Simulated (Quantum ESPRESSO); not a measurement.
Consider LiBr, space group Fm-3m.

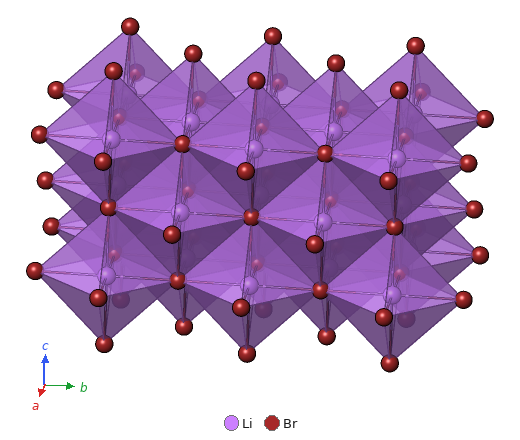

The structure (lithium purple, bromine red). 1×2×1 conventional cells are drawn. Some periodic images of atoms are drawn too.

The structure is cubic, space group Fm-3m (No. 225). Conventional cell: a = 5.410 Å, b = 5.410 Å, c = 5.410 Å, α = 90.00°, β = 90.00°, γ = 90.00°. Nearest to Li lie 6 Br at 2.71 Å. Br has 6 Li at 2.71 Å nearest. Farther neighbours and most contacts between anions are not listed.

```
CELL_PARAMETERS angstrom
0.00000 2.70500 2.70500
2.70500 0.00000 2.70500
2.70500 2.70500 0.00000
ATOMIC_POSITIONS crystal
Li 0.00000 0.00000 0.00000
Br 0.50000 0.50000 0.50000
```

Method: DFT PBEsol, scalar-relativistic, plane waves, PseudoDojo norm-conserving pseudopotentials (Quantum ESPRESSO 7.5). Run with cutoff 74 Ry, 6×6×6 k-mesh, fixed occupations, response threshold 1.00e-18, field response on, q point (0, 0, 0).

Question: Give the Born charge (rows field, columns displacement), before the sum rule at this level of theory.

Neutrality makes the Born charges add up to zero, which they do to 0.01 e. The most electronegative element, Br, alone carries negative charge. Mean Born charge (rows field, columns displacement), before the sum rule: Li1 1.22, Br2 -1.24 e.

Born charge (rows field, columns displacement), before the sum rule (e), principal values of the symmetric part by kind of site:

```
atom  atoms with these values    low  middle   high   mean
 Li1                        1   1.22    1.22   1.22   1.22
 Br2                        1  -1.24   -1.24  -1.24  -1.24
```

In full for Br2:

```
-1.24  0.00  0.00
 0.00 -1.24  0.00
 0.00  0.00 -1.24
```

Measured cost of this study's runs, whether or not they are used above (PBEsol, LiBr, 2 atoms, k-mesh 6×6×6, cutoff 74 Ry), all on 4 MPI ranks of Intel Xeon at 2.50GHz (Skylake/Cascade Lake), shared host:

| program | run | wall time |
| --- | --- | --- |
| Quantum ESPRESSO's pw.x | SCF | 6.5 s |
| Quantum ESPRESSO's ph.x | phonons by linear response | 78 s |

Each time is that of one step. Some steps read the files of earlier runs, which need not all be listed here.

[Host names and launcher messages were left out of these logs when they were recorded.]

[Logs are printed without paths, hosts, clocks, repeated set-up lines and the standing remarks that a program may print on its own settings, such as how far it seeks lower states.]

[Hosts, paths, dates, database ids (printed as entryN), source tags and the programs' standing remarks are cut or masked in the printed files.]
